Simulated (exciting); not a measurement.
Consider Na2S, space group Fm-3m.

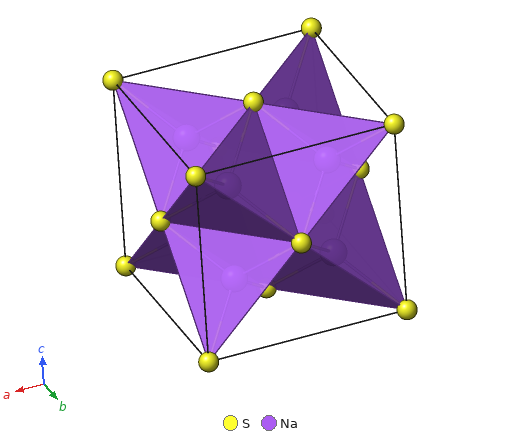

The structure (sulfur yellow, sodium purple). Some periodic images of atoms are drawn too.

```cif
data_structure
_symmetry_space_group_name_H-M 'P 1'
_symmetry_Int_Tables_number 1
_cell_length_a 4.6294
_cell_length_b 4.6294
_cell_length_c 4.6294
_cell_angle_alpha 60.000
_cell_angle_beta 60.000
_cell_angle_gamma 60.000
_cell_volume 70.16
loop_
_atom_site_label
_atom_site_type_symbol
_atom_site_fract_x
_atom_site_fract_y
_atom_site_fract_z
_atom_site_occupancy
S1 S 0.00000 0.00000 0.00000 1
Na2 Na 0.75000 0.75000 0.75000 1
Na3 Na 0.25000 0.25000 0.25000 1
```

Absorber: atom 2, with 4 S at 2.83 Å (tetrahedral, site symmetry -43m). Method: exciting, all-electron LAPW+lo, PBEsol, exchange and screened direct term (singlet BSE), 4×4×4 shifted k points, 26 conduction bands, |G+q| up to 3 bohr⁻¹, full RPA screening with nempty = 51, Lorentzian half width 0.45 eV.

The database entry behind the starting cell differs from later determinations by our own check (about 0.15 % long), so it need not match the best structure at ambient conditions.

**Question.** What does the Na K spectrum look like, and is there a bound core exciton?

Bound core exciton? Undecided on this mesh: the first bright state (over 5 % of the brightest) lies at -0.07 eV from the Kohn–Sham onset and at -0.45 eV from the lowest bare transition of its own mesh; weaker or dark states reach down to -0.71 eV. Maxima (height): 0.5 eV (0.88), 2.8 eV (1.00), 5.6 eV (0.47), 8.8 eV (0.39), 11.8 eV (0.51) and 15.7 eV (0.36).

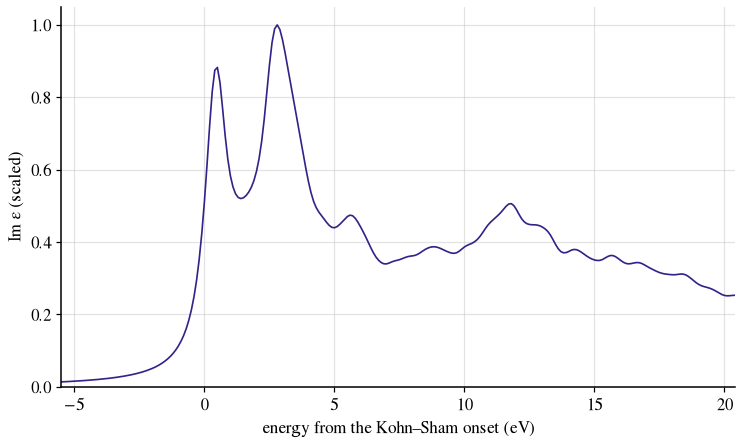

Energy from the Kohn–Sham onset, core level to the lowest empty state found on the meshes used; Im ε in relative units.

Binding energies aren't converged on 64 k points, and fine structure above the first lines is partly noise of the mesh. Exchange and the short-range direct term aren't converged in the kernel cutoff. The zero comes from the unshifted 4×4×4 ground-state mesh; it is exact only where the band minimum lies on that mesh. The Kohn–Sham onset, 1027 eV, is no photon energy (tabulated edge of the element: 1070.8 eV): the scale needs a rigid shift. No quasiparticle correction widens the gap or stretches the bands. Vibrations and energy-dependent lifetimes are left out. The structure is a published determination, not relaxed.

Wall times in the study that this comes from, which may hold more runs than are used here (exciting, PBEsol, LAPW, Na2S, 3 atoms, k-mesh 4×4×4), all on 2 MPI ranks of Intel Xeon at 2.70GHz, shared host:

| run | empty bands | runs | wall time |
| --- | --- | --- | --- |
| SCF | – | 2 | 30 to 38 s each |
| core-level BSE | 26 | 1 | 31 min |

Each time is that of one step. Some steps read the files of earlier runs, which need not all be listed here.

[Banner, clock and machine lines of the logs are left out without a mark of their own.]

[Logs are printed without paths, hosts, clocks, repeated set-up lines and the standing remarks that a program may print on its own settings, such as how far it seeks lower states.]

[Hosts, paths, dates, database ids (printed as entryN), source tags and the programs' standing remarks are cut or masked in the printed files.]
